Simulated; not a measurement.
# AlN (P6_3mc): Cr_Al, q = −1, part 2 of 2

Wanted: the geometry of Cr_Al at charge −1 in AlN (P6_3mc), and the states that it brings. We take a cell of 72 host atoms with 1 Al taken out and 1 Cr put in.

Plane-wave PAW DFT, r2SCAN; relaxation and single points of a defect supercell at fixed charge in a uniform background.

So far: The starting structure; Relaxing the atoms, r2SCAN.

## (3) Single point on the relaxed structure

Level of this step: plane-wave PAW DFT, r2SCAN; single point of a charged defect supercell on the structure relaxed with r2SCAN; PAW set soft_1.

The relaxed structure is kept and the sampling changed to a 2×2×2 shifted mesh. This run also reports how far each state near the gap is spread.

The sampling is now a 2×2×2 shifted mesh.

qm1.point/input.yaml

```yaml
crystal:
  checkpoint: "../qm1.relax.run"
  host: checkpoint
total_charge: -1
basis:
  ecutwfc: 500
  xc_grid: 2
hamiltonian:
  xc: r2scan
  pseudopotentials: { kind: paw, paw: { folder: soft_1 } }
kpoints:
  mp_grid: { grid: [2, 2, 2], shift: [0.5, 0.5, 0.5] }
scf:
  occupations: { method: fermi_dirac, width: 0.01 }
  max_iter: 80
output:
  forces: true
  eigenvalues: true
  charged_corrections:
    epsilon: [4.49, 4.49, 4.72]
    static_epsilon: [8.15, 8.15, 9.65]
    defect_position: [0.444444, 0.555556, 0.499602]
  eigenstates: { localisation: true }
  populations: true
  band_densities: [{ bands: [v1, v1] }, { bands: [c1, c1] }]
  write_density: true
  write_potential: true
  volumetric_format: npy
checkpoint:
  read: "../qm1.relax.run"
  write: "../qm1.point.run"
  compress: false
  write_wavefunctions: false
  write_every: 100000
```

On the command line:

```bash
$ dft run input.yaml --threads 4 --pin off --max-ram 15073MiB --backend cpu --events-out ev --progress --plain --runs-dir out
```

Numbers of over 12 decimals in the logs are rounded to 6 here.

The log of the run:

```text
[...]
crystal.checkpoint: the structure is that of <dir>, a `relax` run, at its step 8: its result, under r2scan at a charge of -1 e; 72 atoms read, 0 with a starting moment; crystal.structure_sha256 for this input is
[...]
Crystal: 72 atoms, lattice volume = 748.907 Å³
Basis set: ecut = 500 eV, 18913 PW (Γ), exchange–correlation on 144×144×150 points (8 copies of the dense FFT grid, shifted against one another)
Bands: 222, of which v1, the nominal top of the filled ones, is band 150 counted from 1 (149 counted from 0)
Symmetry: 1 space group operations
[...]
k-points: 4 of 8 (time reversal used)
[...]
SCF iter   7: F=-36252.238548 eV  HF=-36252.238548 eV  |F-HF|=2.25e-8  |Δ(HF+E_count)|=   4.67e-7  Δρ=6.03e-6  dr2=9.17e-8  dr2_τ=1.03e-8  ethr=3.33e-11  ⟨swp⟩=9.5  Hψ=5457  notcnv=0
SCF 1 converged in 7 iterations: F = -36252.238548 eV  dr2 = 9.17e-8
[...]
SCF converged after 7 iterations
Free energy (F): -36252.238548 eV
[...]
Internal energy: -36252.238548 eV  (E = F + TS)
E sigma→0 (E₀):  -36252.238548 eV
Fermi energy:    11.465038 eV
[...]
--- Forces (eV/Å), atoms counted from 1 ---
  atom   1  Al     0.02359202    -0.01183695    -0.02572554
  atom   2  Al    -0.00346027    -0.01215245     0.01013303
  [... 8 atoms left out ...]
  atom  11  N      0.07181672     0.03488048     0.03290483
  [... 1 atom left out ...]
  atom  13  Al     0.02279312    -0.02113649    -0.00954433
  [... 19 atoms left out ...]
  atom  33  Al     0.02724742    -0.01377459    -0.02013353
  atom  34  Cr    -0.07849143     0.04480059    -0.06952620
  atom  35  N      0.06058182    -0.02810706     0.02041944
  [... 1 atom left out ...]
  atom  37  Al     0.03789051    -0.01878781    -0.01228108
  [... 2 atoms left out ...]
  atom  40  N     -0.04884101     0.02685629     0.00561529
  atom  41  Al     0.03251815    -0.00967425    -0.03017015
  [... 1 atom left out ...]
  atom  43  N      0.00211173    -0.08175057     0.02482121
  [... 1 atom left out ...]
  atom  45  Al     0.03282080    -0.00974734    -0.00885576
  [... 27 atoms left out ...]
  max |Σ_I F_I| component: 6.42e-3 eV/Å
[...]
F Makov-Payne    = n/a  (the rows are of the electrons' constant alone; dft place-levels tells what screens the charge)
[...]
--- Band table (eV) ---
[...]
[... further k-points left out ...]
--- Löwdin populations: 72 sites ---
  site symbol       q [e]
     0     Al      1.8735
     1     Al      1.8884
  [... 8 atoms left out ...]
    10      N      6.0349
  [... 1 atom left out ...]
    12     Al      1.8863
  [... 19 atoms left out ...]
    32     Al      1.8844
    33     Cr     13.2640
    34      N      6.0312
  [... 1 atom left out ...]
    36     Al      1.8859
  [... 2 atoms left out ...]
    39      N      6.0383
    40     Al      1.8843
  [... 1 atom left out ...]
    42      N      6.0349
  [... 1 atom left out ...]
    44     Al      1.8862
  [... 27 atoms left out ...]
  spilling = 0.008284 (of n_electrons = 300.000000)
--- Band densities, each state counted as filled ---
  window                                       electrons  max residual (eV)  cut levels
  bands: [v1, v1]                               2.000000             2.1e-9           0
  bands: [c1, c1]                               2.000000             6.9e-5           0
```

It took 87 s on 4 threads of Arm Neoverse V1, shared host; peak memory 4.1 GiB; 5.7 min of CPU time.

The column dr2 measures how far the density is from self-consistency, as an energy; F and HF (Harris–Foulkes) agree once it is small.

Under r2SCAN at a 2×2×2 shifted mesh the largest force component on this structure is 0.08 eV/Å.

From eigenstates.tsv, first k-point; energies on the run's zero. The participation number counts the atoms that a state is spread over, of 72; bands count from 0.

| spin | band | energy (eV) | occupation | participation | largest share on | share |
| --- | --- | --- | --- | --- | --- | --- |
| both | 144 | 6.633 | 2.00 | 38.2 | N43 | 0.05 |
| both | 145 | 6.697 | 2.00 | 36.7 | N11 | 0.05 |
| both | 146 | 6.738 | 2.00 | 19.7 | N35 | 0.14 |
| both | 147 | 6.822 | 2.00 | 26.6 | N40 | 0.12 |
| both | 148 | 11.059 | 2.00 | 1.6 | Cr34 | 0.79 |
| both | 149 | 11.078 | 2.00 | 1.6 | Cr34 | 0.79 |
| both | 150 | 11.850 | 0.00 | 3.1 | Cr34 | 0.56 |
| both | 151 | 11.978 | 0.00 | 2.7 | Cr34 | 0.61 |
| both | 152 | 12.318 | 0.00 | 3.3 | Cr34 | 0.55 |
| both | 153 | 13.014 | 0.00 | 65.4 | Al1 | 0.03 |
| both | 154 | 13.075 | 0.00 | 60.0 | Al46 | 0.03 |

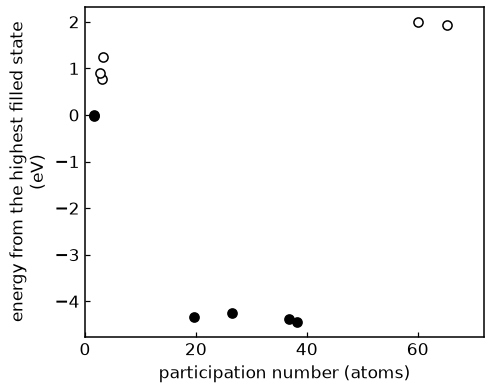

States next to the filling edge at the first k-point: energy against spread. Filled marks are occupied, open marks empty.

Under r2SCAN at the first k-point of a 2×2×2 shifted mesh, the highest filled state is spread over 2 of 72 atoms, and the lowest empty one, 0.77 eV above it, is spread over 3 of 72 atoms.

Löwdin populations of the atoms near the centre, and their excess over far atoms of the same element, which can also hold differences between inequivalent host sites (the log counts sites from 0):

| atom | distance from the centre (Å) | electrons | excess |
| --- | --- | --- | --- |
| Cr34 | 0.04 | 13.264 | - |
| N35 | 2.01 | 6.031 | -0.044 |
| N40 | 2.02 | 6.038 | -0.037 |
| N43 | 2.02 | 6.035 | -0.041 |
| N11 | 2.03 | 6.035 | -0.041 |
| Al45 | 3.05 | 1.886 | 0.014 |
| Al37 | 3.06 | 1.886 | 0.014 |
| Al13 | 3.06 | 1.886 | 0.014 |

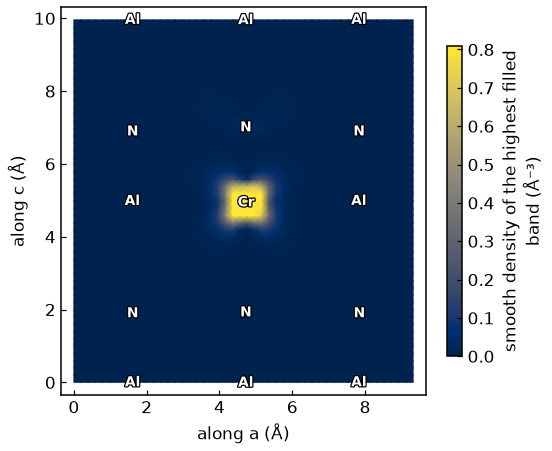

Smooth density of the highest filled band in the ac plane at fractional y = 0.556, through the centre, with atoms of Al and N and Cr within 0.45 Å of it.

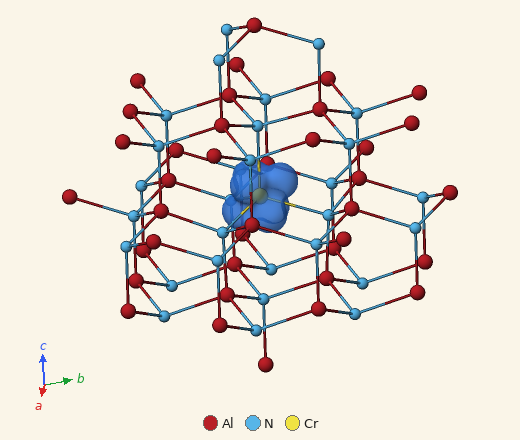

Surface of smooth density of the highest filled band = 0.071 Å⁻³, which holds about 70 % of the integral of its size. Atoms within 5.5 Å of the centre are drawn.

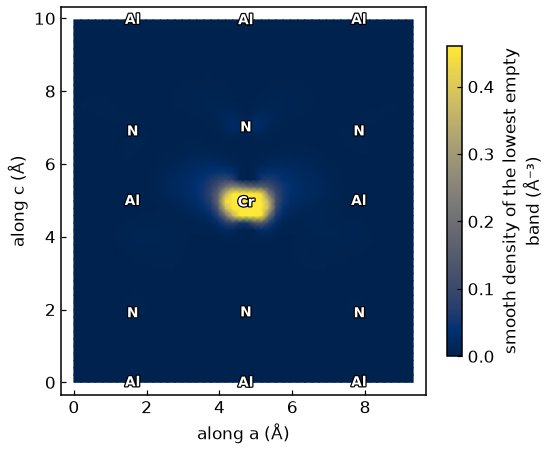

Smooth density of the lowest empty band in the ac plane at fractional y = 0.556, through the centre, with atoms of Al and N and Cr within 0.45 Å of it.

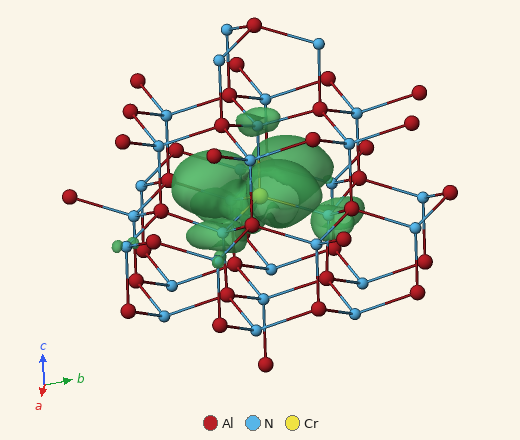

Surface of smooth density of the lowest empty band = 0.012 Å⁻³, which holds about 70 % of the integral of its size. Atoms within 5.5 Å of the centre are drawn.

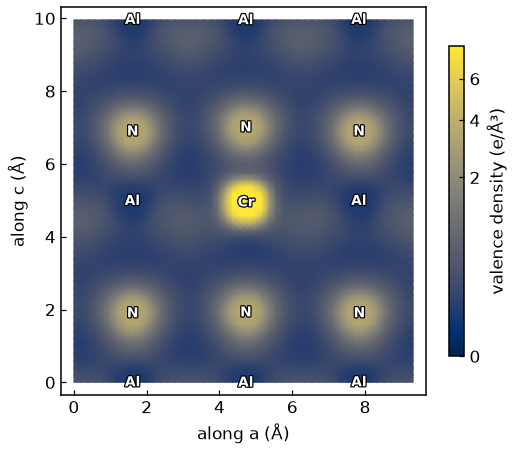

Valence density in the ac plane at fractional y = 0.556, through the centre, with atoms of Al and N and Cr within 0.45 Å of it. It is the smooth field of the valence electrons, not physical close to the nuclei. The colour scale is stretched toward low values.

## (4) Summary of results

```yaml
charge: −1
total_moment: none, the run has no spin polarisation
energy_over_the_lowest_state_of_this_charge_uncorrected: 2.07 eV
energy_gained_in_the_first_finished_relaxation_of_this_state_as_set_up: 2.77 eV, from the randomly displaced start
largest_displacement_from_the_ideal_sites: 0.13 Å
neighbours_of_cr34: N 2.00, N 2.01, N 2.01, N 2.06, N 3.02, Al 3.03, Al 3.03, Al 3.03, Al 3.09, Al 3.09, Al 3.09 Å
correction_by_place_levels_image_charge_and_alignment_r2scan: 0.13 eV
move_of_cr34_off_its_site: 0.04 Å
highest_filled_state_at_the_first_k_point: spread over 2 of 72 atoms
lowest_empty_state_at_the_first_k_point: 0.77 eV above it, spread over 3 of 72 atoms
```

In words: At charge −1 the cell relaxes by 2.77 eV from its start (a figure that depends in part on that start) in its first finished relaxation; after the last one (r2SCAN) atoms stand up to 0.13 Å from the ideal sites; at the first k-point the highest filled state is spread over 2 of 72 atoms and the lowest empty one lies 0.77 eV above it. place-levels (r2SCAN) holds charge −1 at 4 μB (lowest), 2 μB (0.87 eV over the lowest) and 0 μB (2.09 eV over the lowest), and puts (0/−1) at 3.34 eV above the valence top, with a gap of 4.88 eV. Another run of this charge, with another spin or start, lies 2.07 eV lower under r2SCAN at a 2×2×2 shifted mesh, so this is not the ground state. The energy fell by 2.771 eV from the randomly displaced start; against the sites as typed, N43 ends farthest off, by 0.13 Å, once the mean shift is taken out. What this leaves open: r2SCAN makes the gap too small and tends to spread out bound carriers.

[Logs are printed without paths, hosts, clocks, repeated set-up lines and the standing remarks that a program may print on its own settings, such as how far it seeks lower states.]

[Hosts, paths, dates, database ids (printed as entryN), source tags and the programs' standing remarks are cut or masked in the printed files.]

[A defect's name tells the site on which it was built; relaxed atoms can leave that site.]

[For some hosts the program warned that the k-mesh of the response run may be too coarse for force constants and the static dielectric constant; such warnings are not shown here.]
